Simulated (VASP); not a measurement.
# Neighbours in KNi₂S₂, shell by shell

KNi₂S₂ in the tetragonal space group I4/mmm, a = 3.701 Å and c = 11.867 Å. Cell and atoms were relaxed with PBEsol with D3(BJ) dispersion in VASP.

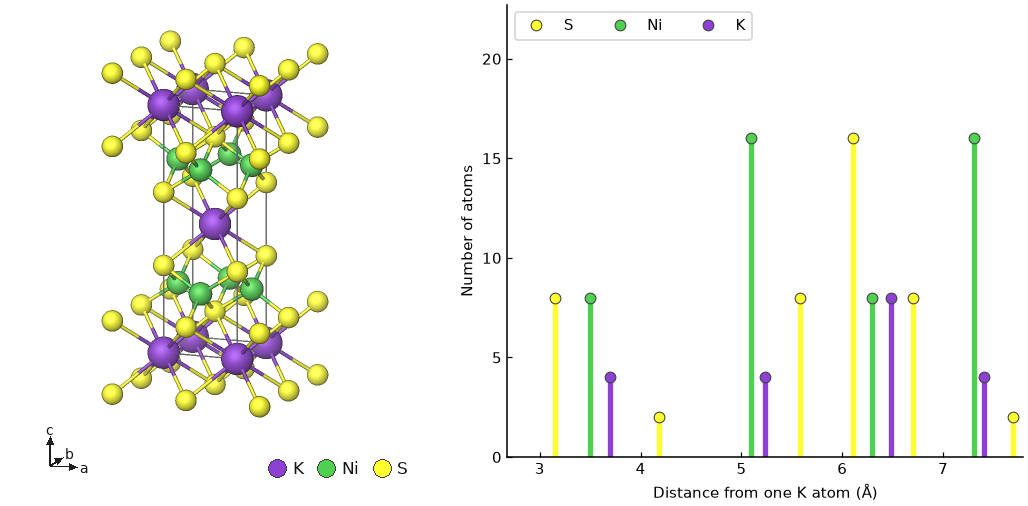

Counting outward from one K, the atoms come in shells: 8 S at 3.15 Å, 8 Ni at 3.50 Å, 4 K at 3.70 Å and 2 S at 4.18 Å. These are the distances at which a pair distribution function of the crystal peaks. The nearest other K atoms lie 3.70 Å away, 1.17 times as far as the first shell.

| distance (Å) | element | atoms |
| --- | --- | --- |
| 3.151 | S | 8 |
| 3.496 | Ni | 8 |
| 3.701 | K | 4 |
| 4.179 | S | 2 |
| 5.091 | Ni | 16 |
| 5.233 | K | 4 |
| 5.582 | S | 8 |
| 6.109 | S | 16 |
| 6.294 | Ni | 8 |
| 6.485 | K | 8 |
| 6.697 | S | 8 |
| 7.301 | Ni | 16 |
| 7.401 | K | 4 |
| 7.688 | S | 2 |

The relaxed cell's volume is 11.9 % smaller than the measured one.

Run time: 7.2 min on 2 MPI ranks of AMD EPYC 9R45 (Zen 5), shared host (VASP, cell relaxation, PBEsol+D3(BJ), spin-polarised, KNi2S2, 5 atoms, k-mesh 6×6×6, cutoff 520 eV).
